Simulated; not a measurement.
**TaN (Fm-3m): modes against biaxial strain in the (001) plane**

Aim: how do the optical modes of TaN (Fm-3m) shift and split under this strain?

Program: an electronic-structure code. Level of theory: DFT PBEsol, scalar-relativistic, plane waves, PAW; PAW set soft_1. Results are calculated unless marked as measured.

## Step 1: Starting point

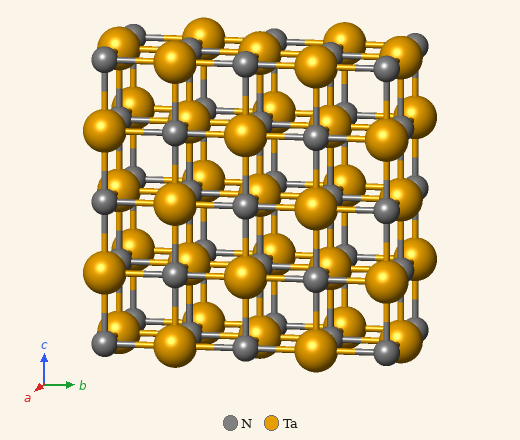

The starting structure, seen slightly off an axis (nitrogen grey, tantalum orange). 1×2×2 cells are drawn. This picture shows the conventional cell, with its axes. Some periodic images of atoms are drawn too.

## Step 2: Bringing the structure to rest

The cell and atoms are relaxed, since residual forces and stress would shift the frequencies.

Input file input.yaml:

```yaml
crystal:
  lattice:
    - [0.0, 2.179, 2.179]
    - [2.179, 0.0, 2.179]
    - [2.179, 2.179, 0.0]
  atoms:
    - { symbol: "N", position: [0.0, 0.0, 0.0] }
    - { symbol: Ta, position: [0.5, 0.5, 0.5] }
kpoints:
  mp_grid: { grid: [16, 16, 16] }
hamiltonian:
  xc: pbesol
  pseudopotentials: { kind: paw, paw: { folder: soft_1 }, xc_functional: pbe }
scf:
  occupations: { method: gaussian, width: 0.1 }
output:
  forces: true
  stress: true
  eigenvalues: true
relax:
  adjacent_minimum: "off"
  f_tol: 0.005
  max_steps: 80
  cell: { stress_tol: 0.05 }
```

The run is started by

```sh
dft run input.yaml --threads 4 --pin off --max-ram 10240MiB --backend cpu --events-out ev --progress --plain --runs-dir out
```

Numbers of over 12 decimals in the logs are rounded to 6 here.

The log of the run:

```text
Engine: dft, x86_64-unknown-linux-gnu
Pseudopotentials: kind: paw
Pseudopotential: N, paw, valence charge 5, recommended cutoff 420 eV (normal), soft_1/N.paw
Pseudopotential: Ta, paw, valence charge 13, recommended cutoff 420 eV (normal), soft_1/Ta.paw
Functional definition: PBEsol
  exchange = pbesol_x
  correlation = pbesol_c
Crystal: 2 atoms, lattice volume = 20.692 Å³
Basis set: ecut = 420 eV, 411 PW (Γ), exchange–correlation on 48×48×48 points (8 copies of the dense FFT grid, shifted against one another)
Bands: 13, of which v1, the nominal top of the filled ones, is band 9 counted from 1 (8 counted from 0)
Symmetry: 48 space group operations
Space group: Fm-3m (ITA 225), of the structure as read, at distance tolerance 2.7e-5 Å
k-points: 145 of 4096
Non-local potential: N, projectors of the file, l = 0: 2, l = 1: 2, l = 2: 1
Non-local potential: Ta, projectors of the file, l = 0: 3, l = 1: 2, l = 2: 2, l = 3: 1
PAW form: soft (Blöchl's): semilocal exchange-correlation on the pseudo side does not see the compensation charge
PAW frozen core: N, regenerated for the run's functional, and the local potential with it (the file was generated under x = pbe(κ = 0.804, μ = 0.219515), c = pbe(β = 0.066725))
PAW frozen core: Ta, regenerated for the run's functional, and the local potential with it (the file was generated under x = pbe(κ = 0.804, μ = 0.219515), c = pbe(β = 0.066725))
PAW one-centre angular grid: N, 110 points (default); XC on 64 Gauss nodes
PAW one-centre angular grid: Ta, 590 points (default); XC on 64 Gauss nodes
Initial density: superposition of atomic densities (chi_scale 0.1, normalization cell, long waves kept (reshape's long-wave potential 0.00 eV rms))
Initial wavefunctions: pseudopotential atomic-orbital guess
Functional: x = pbesol(κ = 0.804, μ = 0.123457), c = pbesol(β = 0.046)
SCF iter   1: F=—  HF=-10188.073481 eV  |F-HF|=—  |Δ(HF+E_count)|=         —  Δρ=4.94e-2  dr2=5.00e-1  ethr=3.10e-3  ⟨swp⟩=5.1  Hψ=19793  notcnv=0
automatic band count: the SCF goes on with 17 bands, as 13 were too few: the levels above may hold too much charge
preconditioner: auto → none  [metal: Δε(μ)=0.012 eV  Ē_g=16.147 eV  σ=0.100 eV  W_gap=0.07  n_scr=8 (ndim 8)  ℏωp=25.8 eV  f_vac=0.000  D(μ)=1.01/eV (n_scr^D=14)  sad-step TF]
SCF iter   2: F=—  HF=-10188.044158 eV  |F-HF|=—  |Δ(HF+E_count)|=   2.93e-2  Δρ=3.53e-2  dr2=2.91e-1  ethr=2.78e-3  ⟨swp⟩=1.0  Hψ=3625  notcnv=0  defer=4
SCF iter   3: F=—  HF=-10187.978346 eV  |F-HF|=—  |Δ(HF+E_count)|=   6.58e-2  Δρ=3.03e-3  dr2=4.07e-4  ethr=1.61e-3  ⟨swp⟩=2.4  Hψ=3333  notcnv=0  defer=26
SCF iter   4: F=—  HF=-10187.978732 eV  |F-HF|=—  |Δ(HF+E_count)|=   3.86e-4  Δρ=5.72e-4  dr2=8.14e-5  ethr=2.26e-6  ⟨swp⟩=2.6  Hψ=4430  notcnv=0  defer=267
SCF iter   5: F=—  HF=-10187.978716 eV  |F-HF|=—  |Δ(HF+E_count)|=   1.61e-5  Δρ=4.25e-5  dr2=2.37e-7  ethr=4.52e-7  ⟨swp⟩=2.1  Hψ=2616  notcnv=0  defer=286
SCF iter   6: F=-10187.978716 eV  HF=-10187.978716 eV  |F-HF|=3.64e-9  |Δ(HF+E_count)|=   8.19e-8  Δρ=5.57e-6  dr2=4.76e-9  ethr=5.56e-10  ⟨swp⟩=8.2  Hψ=11317  notcnv=0
SCF 1 converged in 6 iterations: F = -10187.978716 eV  dr2 = 4.76e-9
  greatest PAW one-centre occupation: 0.999 electrons in one spin orbital (limit 2), on the Ta atom at site 1 (counted from 0), in its partial waves of l = 0
relax step   1: F+E_penalty+E_count = -10187.97871593 eV  Δ(F+E_penalty+E_count) = +0.000e0 eV  max|allowed force component| = 1.722e-29 eV/Å  Δτ_max = 0.0000 Å  P = +4.236 GPa  Ω = 20.692 Å³  (6 SCF iters, dr2 threshold 1.00e-7 eV, accepted)
Crystal: 2 atoms, lattice volume = 21.021 Å³
Bands: 17, of which v1, the nominal top of the filled ones, is band 9 counted from 1 (8 counted from 0)
Initial density: handed on by an earlier stage of this run
Initial wavefunctions: those handed on with the density
iter 1 solved again at ethr=8.97e-6 eV; its pass at ethr=3.10e-3 eV (dr2=1.61e-3 eV) is discarded
SCF iter   1: F=—  HF=-10187.981182 eV  |F-HF|=—  |Δ(HF+E_count)|=         —  Δρ=2.69e-3  dr2=1.54e-3  ethr=8.97e-6  ⟨swp⟩=1.0  Hψ=12263  notcnv=0
preconditioner: auto → none  [metal: Δε(μ)=0.013 eV  Ē_g=15.670 eV  σ=0.100 eV  W_gap=0.07  n_scr=8 (ndim 8)  ℏωp=25.6 eV  f_vac=0.000  D(μ)=1.13/eV (n_scr^D=14)]
SCF iter   2: F=—  HF=-10187.980849 eV  |F-HF|=—  |Δ(HF+E_count)|=   3.33e-4  Δρ=1.07e-3  dr2=2.79e-4  ethr=8.55e-6  ⟨swp⟩=1.0  Hψ=2465  notcnv=0
SCF iter   3: F=—  HF=-10187.980777 eV  |F-HF|=—  |Δ(HF+E_count)|=   7.15e-5  Δρ=1.23e-4  dr2=2.58e-6  ethr=1.55e-6  ⟨swp⟩=1.2  Hψ=2542  notcnv=0
SCF iter   4: F=—  HF=-10187.980776 eV  |F-HF|=—  |Δ(HF+E_count)|=   1.11e-6  Δρ=1.64e-5  dr2=4.74e-8  ethr=1.43e-8  ⟨swp⟩=1.1  Hψ=2510  notcnv=0
iter 5 did not close the SCF: its close was put off for the readings that it lacked (scf_convergence_deferred on its scf_iter line)
SCF iter   5: F=-10187.980776 eV  HF=-10187.980776 eV  |F-HF|=2.24e-10  |Δ(HF+E_count)|=   3.85e-9  Δρ=1.85e-6  dr2=4.60e-10  ethr=2.63e-10  ⟨swp⟩=2.3  Hψ=3018  notcnv=0
SCF iter   6: F=-10187.980776 eV  HF=-10187.980776 eV  |F-HF|=3.64e-12  |Δ(HF+E_count)|=  1.09e-11  Δρ=2.40e-7  dr2=8.72e-12  ethr=2.56e-12  ⟨swp⟩=1.2  Hψ=6295  notcnv=0
SCF 2 converged in 6 iterations: F = -10187.980776 eV  dr2 = 8.72e-12
relax step   2: F+E_penalty+E_count = -10187.98077632 eV  Δ(F+E_penalty+E_count) = -2.060e-3 eV  max|allowed force component| = 1.334e-29 eV/Å  Δτ_max = 0.0000 Å  P = -1.541 GPa  Ω = 21.021 Å³  energy of the carried Pulay correction = -6.216e-4 eV  (6 SCF iters, dr2 threshold 2.00e-7 eV, accepted)
Crystal: 2 atoms, lattice volume = 20.932 Å³
iter 1 solved again at ethr=6.14e-7 eV; its pass at ethr=3.10e-3 eV (dr2=1.11e-4 eV) is discarded
SCF iter   1: F=—  HF=-10187.981409 eV  |F-HF|=—  |Δ(HF+E_count)|=         —  Δρ=7.09e-4  dr2=1.06e-4  ethr=6.14e-7  ⟨swp⟩=1.0  Hψ=11429  notcnv=0
preconditioner: auto → none  [metal: Δε(μ)=0.016 eV  Ē_g=15.739 eV  σ=0.100 eV  W_gap=0.09  n_scr=8 (ndim 8)  ℏωp=25.7 eV  f_vac=0.000  D(μ)=1.13/eV (n_scr^D=14)]
SCF iter   2: F=—  HF=-10187.981384 eV  |F-HF|=—  |Δ(HF+E_count)|=   2.46e-5  Δρ=2.80e-4  dr2=1.91e-5  ethr=5.90e-7  ⟨swp⟩=1.0  Hψ=2465  notcnv=0
iter 3 did not close the SCF: its close was put off for the readings that it lacked (scf_convergence_deferred on its scf_iter line)
SCF iter   3: F=-10187.981379 eV  HF=-10187.981379 eV  |F-HF|=1.08e-7  |Δ(HF+E_count)|=   4.88e-6  Δρ=3.24e-5  dr2=1.79e-7  ethr=1.06e-7  ⟨swp⟩=1.2  Hψ=2544  notcnv=0
iter 4 did not close the SCF: its close was put off for the readings that it lacked (scf_convergence_deferred on its scf_iter line)
SCF iter   4: F=-10187.981379 eV  HF=-10187.981379 eV  |F-HF|=1.89e-9  |Δ(HF+E_count)|=   4.61e-8  Δρ=4.29e-6  dr2=3.19e-9  ethr=9.97e-10  ⟨swp⟩=1.1  Hψ=2506  notcnv=0
iter 5 did not close the SCF: its close was put off for the readings that it lacked (scf_convergence_deferred on its scf_iter line)
SCF iter   5: F=-10187.981379 eV  HF=-10187.981379 eV  |F-HF|=1.27e-11  |Δ(HF+E_count)|=  2.66e-10  Δρ=4.93e-7  dr2=3.24e-11  ethr=1.77e-11  ⟨swp⟩=2.3  Hψ=3059  notcnv=0
SCF iter   6: F=-10187.981379 eV  HF=-10187.981379 eV  |F-HF|=1.82e-12  |Δ(HF+E_count)|=  3.64e-12  Δρ=6.47e-8  dr2=6.25e-13  ethr=1.00e-12  ⟨swp⟩=1.0  Hψ=5510  notcnv=0
SCF 3 converged in 6 iterations: F = -10187.981379 eV  dr2 = 6.25e-13
relax step   3: F+E_penalty+E_count = -10187.98137930 eV  Δ(F+E_penalty+E_count) = -6.030e-4 eV  max|allowed force component| = 1.164e-29 eV/Å  Δτ_max = 0.0000 Å  P = -0.030 GPa  Ω = 20.932 Å³  energy of the carried Pulay correction = -4.549e-4 eV  (6 SCF iters, dr2 threshold 2.00e-7 eV, accepted)
Initial wavefunctions: pseudopotential atomic-orbital guess (no wavefunctions were taken with the density)
iter 1 solved again at ethr=2.37e-8 eV; its pass at ethr=3.10e-3 eV (dr2=4.26e-6 eV) is discarded
SCF iter   1: F=—  HF=-10187.981854 eV  |F-HF|=—  |Δ(HF+E_count)|=         —  Δρ=5.33e-5  dr2=8.75e-8  ethr=2.37e-8  ⟨swp⟩=3.0  Hψ=17260  notcnv=0
preconditioner: auto → none  [metal: Δε(μ)=0.015 eV  Ē_g=15.736 eV  σ=0.100 eV  W_gap=0.09  n_scr=8 (ndim 8)  ℏωp=25.7 eV  f_vac=0.000  D(μ)=1.12/eV (n_scr^D=14)]
SCF iter   2: F=—  HF=-10187.981853 eV  |F-HF|=—  |Δ(HF+E_count)|=   6.30e-7  Δρ=2.54e-5  dr2=1.60e-8  ethr=4.86e-10  ⟨swp⟩=2.1  Hψ=3234  notcnv=0
SCF iter   3: F=—  HF=-10187.981853 eV  |F-HF|=—  |Δ(HF+E_count)|=   2.00e-8  Δρ=2.21e-6  dr2=1.87e-10  ethr=8.91e-11  ⟨swp⟩=2.0  Hψ=3065  notcnv=0
iter 4 did not close the SCF: its close was put off for the readings that it lacked (scf_convergence_deferred on its scf_iter line)
SCF iter   4: F=-10187.981853 eV  HF=-10187.981853 eV  |F-HF|=0.00e0  |Δ(HF+E_count)|=  2.18e-10  Δρ=8.86e-8  dr2=1.03e-12  ethr=1.04e-12  ⟨swp⟩=2.1  Hψ=3758  notcnv=0
iter 5 did not close the SCF: its close was put off for the readings that it lacked (scf_convergence_deferred on its scf_iter line)
SCF iter   5: F=-10187.981853 eV  HF=-10187.981853 eV  |F-HF|=7.28e-12  |Δ(HF+E_count)|=  9.09e-12  Δρ=2.19e-8  dr2=4.33e-14  ethr=1.00e-12  ⟨swp⟩=1.0  Hψ=2465  notcnv=0
iter 6 did not close the SCF: its close was put off for the readings that it lacked (scf_convergence_deferred on its scf_iter line)
SCF iter   6: F=-10187.981853 eV  HF=-10187.981853 eV  |F-HF|=1.82e-12  |Δ(HF+E_count)|=  7.28e-12  Δρ=1.88e-9  dr2=6.16e-16  ethr=1.00e-12  ⟨swp⟩=1.0  Hψ=2465  notcnv=0
iter 7 did not close the SCF: its close was put off for the readings that it lacked (scf_convergence_deferred on its scf_iter line)
SCF iter   7: F=-10187.981853 eV  HF=-10187.981853 eV  |F-HF|=1.82e-12  |Δ(HF+E_count)|=    0.00e0  Δρ=2.62e-10  dr2=5.45e-18  ethr=1.00e-12  ⟨swp⟩=1.0  Hψ=2465  notcnv=0
SCF iter   8: F=-10187.981853 eV  HF=-10187.981853 eV  |F-HF|=1.82e-12  |Δ(HF+E_count)|=  3.64e-12  Δρ=5.46e-11  dr2=6.42e-19  ethr=1.00e-12  ⟨swp⟩=1.0  Hψ=5517  notcnv=0
SCF 4 converged in 8 iterations: F = -10187.981853 eV  dr2 = 6.42e-19
relax step   4: F+E_penalty+E_count = -10187.98185303 eV  Δ(F+E_penalty+E_count) = -4.737e-4 eV  max|allowed force component| = 7.593e-30 eV/Å  Δτ_max = 0.0000 Å  P = +0.008 GPa  Ω = 20.932 Å³  stress off target by 8.24e-3 GPa  SCF on the basis re-selected at this cell (its energy is not comparable with the rows above)  (8 SCF iters)
basis re-selected at this cell: Δ(F+E_penalty+E_count) = -4.737e-4 eV, ΔP = +0.038 GPa vs the last step (what re-selecting the basis moved, of the pressure what is left beyond the Pulay correction that the steps carried, after the strain that the cell walked since its last selection, with what the two solves' SCF thresholds leave and, on support functions, any second-order correction that the steps lacked; it is no m [...]
SCF converged after 8 iterations
Free energy (F): -10187.981853 eV
Harris-Foulkes:  -10187.981853 eV  (|F-HF|=1.82e-12)
Internal energy: -10187.976229 eV  (E = F + TS)
E sigma→0 (E₀):  -10187.979041 eV
Entropy (-TS):   -0.005624 eV (-2.812 meV/atom)
Fermi energy:    21.773636 eV
--- Per-component energies (eV) ---
  E_band       = -42.609839
  E_kinetic    = 525.707574
  E_local      = -559.869511  (includes V_loc(G=0)·N_el)
  E_nonlocal   = 26.490578
  E_hartree    = 200.550699
  E_xc         = -379.388000
  E_vxc        = -310.726173  (∫ρ·V_xc dr)
  E_paw        = -8304.726671  (= ΣΔE_a)
  E_vpaw       = -125.314594  (= ΣTr[D̂ρ^β])
  E_aug_tail   = 0.000890  (compensation charges beyond the density's cutoff)
  E_ewald      = -1696.983598
  E_core_change = 0.241812  (= ΣΔE_core)
  E_smearing   = -0.005624  (= −TS)
  E_closure    = 0.000000  (closes the sum)
  Σ components = -10187.981853   (vs F -10187.981853, Δ=0.00e0)
--- Forces (eV/Å), atoms counted from 1 ---
  atom   1  N     -0.00000000     0.00000000    -0.00000000
  atom   2  Ta     0.00000000     0.00000000    -0.00000000
  max |Σ_I F_I| component: 1.43e-29 eV/Å
--- Stress (GPa, compression-positive) ---
        0.008238      -0.000000      -0.000000
       -0.000000       0.008238      -0.000000
       -0.000000      -0.000000       0.008238
  P = ⅓ Tr σ = 0.0082 GPa (0.082 kbar)
--- Band table (eV; the first three rows and the last of 145) ---
  k-point 0: bands = [... 5 lower, 17.9266, 17.9266, 17.9266, 19.6248, 19.6248, 19.6248, 21.8338, 21.8338, ... 4 higher]
  k-point 1: bands = [... 5 lower, 17.4075, 17.5759, 17.5759, 19.7867, 19.7867, 19.8588, 22.2368, 22.2368, ... 4 higher]
  k-point 2: bands = [... 5 lower, 16.3580, 16.8532, 16.8532, 20.1626, 20.1626, 20.2033, 23.2145, 23.2145, ... 4 higher]
  k-point 144: bands = [... 5 lower, 14.2218, 14.9458, 14.9458, 21.5924, 21.5924, 25.4774, 26.0133, 26.4137, ... 4 higher]
--- Relaxed structure (3 steps of the walk, 3 accepted, 1 SCFs on fresh bases) ---
  F+E_penalty+E_count = -10187.98185303 eV   max|allowed force component| = 7.593e-30 eV/Å   (the final SCF, on the basis selected at the relaxed cell)
  cell:  # Å, volume = 20.9320 Å³
    - [0, 2.187394, 2.187394]
    - [2.187394, 0, 2.187394]
    - [2.187394, 2.187394, 0]
  atoms:
    - { symbol: N, position: [0, 0, 0] }
    - { symbol: Ta, position: [0.5, 0.5, 0.5] }
```

Elapsed: 2.6 s, on 4 threads of Intel Xeon Platinum 8488C (Sapphire Rapids), shared host; peak memory 0.54 GiB.

Step by step:

```csv
step,energy less that of the first step (eV),largest force component (eV/Å),pressure (GPa),volume (Å³)
1,0.0000,0.0000,4.24,20.69
2,-0.0021,0.0000,-1.54,21.02
3,-0.0027,0.0000,-0.03,20.93
4*,-0.0031,0.0000,0.01,20.93
```

Relaxation steps marked * repeat the geometry before them on a plane-wave basis chosen anew for their cell, so energy and pressure can jump there.

Forces are held to the 48 operations that the run works with; a distortion that breaks them can't arise in this run.

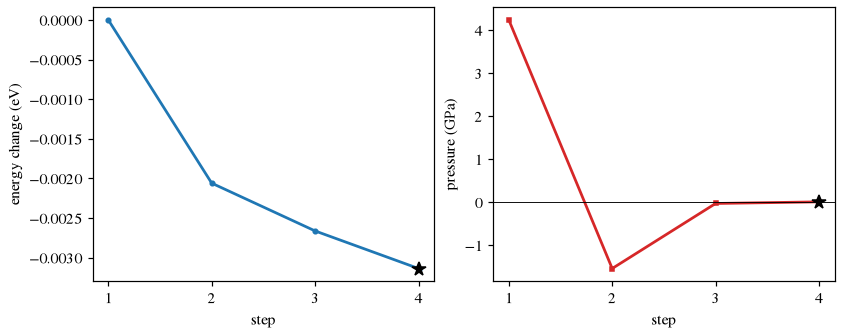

Energy and pressure along the relaxation. Stars mark steps on a basis chosen anew.

```csv
"conventional cell, symmetrised",before,after,change
a (Å),4.358,4.375,+0.4 %
b (Å),4.358,4.375,+0.4 %
c (Å),4.358,4.375,+0.4 %
volume (Å³/atom),10.35,10.47,+1.2 %
```

Final coordinates:

```
N Ta
1.0
     0.00000    2.18739    2.18739
     2.18739    0.00000    2.18739
     2.18739    2.18739    0.00000
N Ta
1 1
Cartesian
  0.0000 0.0000 0.0000
  2.1874 2.1874 2.1874
```

This step gave:

```
pressure          : 0.008238 GPa
volume per atom   : 10.47 Å³
gap on the k-mesh : 0 eV
```

In this step the volume went from 10.35 to 10.47 Å³/atom.

## Step 3: Tight relaxation

Phonons need small forces and stress, so the relaxation is finished with tight tolerances on 16×16×16 k points.

input.yaml, the sections that differ from step 2:

```yaml
crystal:
  lattice:
    - [0.0, 2.1873937245, 2.1873937245]
    - [2.1873937245, 0.0, 2.1873937245]
    - [2.1873937245, 2.1873937245, 0.0]
  atoms:
    - { symbol: "N", position: [0.0, 0.0, 0.0] }
    - { symbol: Ta, position: [0.5, 0.5, 0.5] }
scf:
  occupations: { method: methfessel_paxton, width: 0.2 }
relax:
  adjacent_minimum: "off"
  f_tol: 0.001
  max_steps: 60
  cell: { stress_tol: 0.01 }
# kpoints, hamiltonian, output: as in step 2
```

The log of the run:

```text
[...]
Crystal: 2 atoms, lattice volume = 20.932 Å³
Basis set: ecut = 420 eV, 411 PW (Γ), exchange–correlation on 48×48×48 points (8 copies of the dense FFT grid, shifted against one another)
Bands: 13, of which v1, the nominal top of the filled ones, is band 9 counted from 1 (8 counted from 0)
Symmetry: 48 space group operations
[...]
k-points: 145 of 4096
[...]
k-point 144: bands = [... 5 lower, 14.2220, 14.9459, 14.9459, 21.5923, 21.5923, 25.4771, 26.0131, 26.4135, ... 4 higher]
--- Relaxed structure (1 steps of the walk, 1 accepted, 1 SCFs on fresh bases) ---
[...]
cell:  # Å, volume = 20.9320 Å³
    - [0.0, 2.1873937245, 2.1873937245]
    - [2.1873937245, 0.0, 2.1873937245]
    - [2.1873937245, 2.1873937245, 0.0]
  atoms:
    - { symbol: N, position: [0.0, 0.0, 0.0] }
    - { symbol: Ta, position: [0.5, 0.5, 0.5] }
[key lines of the parts left out:]
SCF converged after 4 iterations
Free energy (F): -10187.980118 eV
Fermi energy:    21.773464 eV
P = ⅓ Tr σ = -0.0029 GPa (-0.029 kbar)
```

It took 1.5 s on 4 threads; peak memory 0.5 GiB; 4.8 s of CPU time.

Little changed from the start: no atom moved by 0.005 Å and no cell edge by 0.1 %.

This step gave:

| Quantity | Value |
| --- | --- |
| pressure | -0.002937 GPa |

The forces vanish by symmetry and the pressure is -0.003 GPa, within the tolerances set. The cell now holds 10.47 Å³/atom.

(Continued in part 2 of 2.)

[Logs are printed without paths, hosts, clocks, repeated set-up lines and the standing remarks that a program may print on its own settings, such as how far it seeks lower states.]

[Hosts, paths, dates, database ids (printed as entryN), source tags and the programs' standing remarks are cut or masked in the printed files.]
